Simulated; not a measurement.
# Phonon dispersion of CuCl

CuCl, cubic, space group F4̄3m (No. 216); a = 5.207 Å. The plot shows phonons computed with LDA by density-functional perturbation theory on 3 × 3 × 3 wavevectors (a plane-wave cutoff of 420 eV and 9 × 9 × 9 k-points), at the computed lattice constants. Acoustic and optical branches have colours of their own. The density of states is smoothed a little.

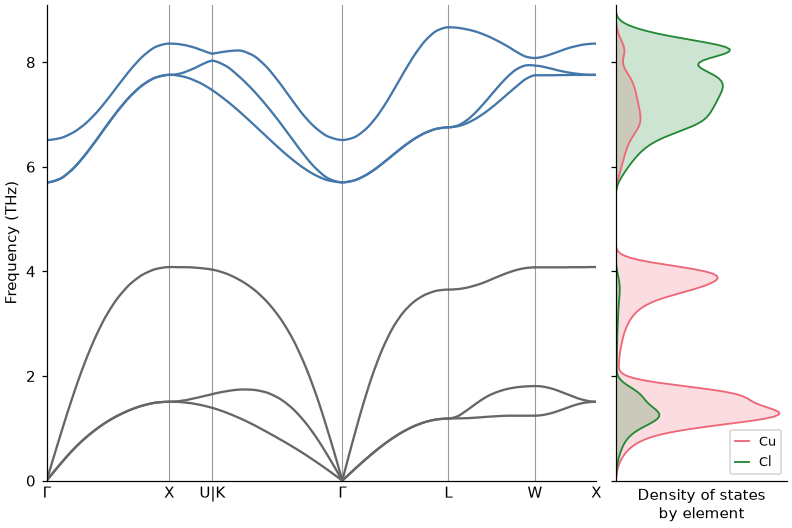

Six branches are drawn, three for each of the two atoms of the primitive cell. The top of the dispersion is 8.67 THz, reached at L. Between 4.08 and 5.70 THz there are no modes; this gap parts the acoustic from the optical branches. Under the gap Cu carries about 85 % of the kinetic energy, over it Cl carries about 85 %. Half of the modes lie below 4.08 THz, and the density of states is highest near 1.26 THz. The slopes of the acoustic branches next to Γ give speeds of sound towards X of 1.5 km/s for the two transverse waves and 4.0 km/s for the longitudinal one. Along Γ–X, for example, the two lowest branches coincide: they are the transverse acoustic pair, which reaches 1.51 THz at X. The zero-point energy comes to 29.5 meV per atom. The LO–TO splitting is included. It puts the highest mode at Γ, approached from X, at 6.51 THz; without it all modes there would lie at 5.70 THz or below.

```
point                   frequencies (THz)
    Γ          0.00 (3×), 5.70 (2×), 6.51
    X    1.51 (2×), 4.08, 7.76 (2×), 8.36
 U, K  1.39, 1.65, 4.03, 7.46, 8.03, 8.16
    L    1.19 (2×), 3.65, 6.75 (2×), 8.67
    W  1.24, 1.81, 4.08, 7.75, 7.93, 8.08
```

Measured cost: 98 s on 4 threads of Intel Xeon 6975P-C (Granite Rapids), shared host (DFPT phonons, LDA, CuCl, 2 atoms, k-mesh 9×9×9, cutoff 420 eV, q-mesh 3×3×3).
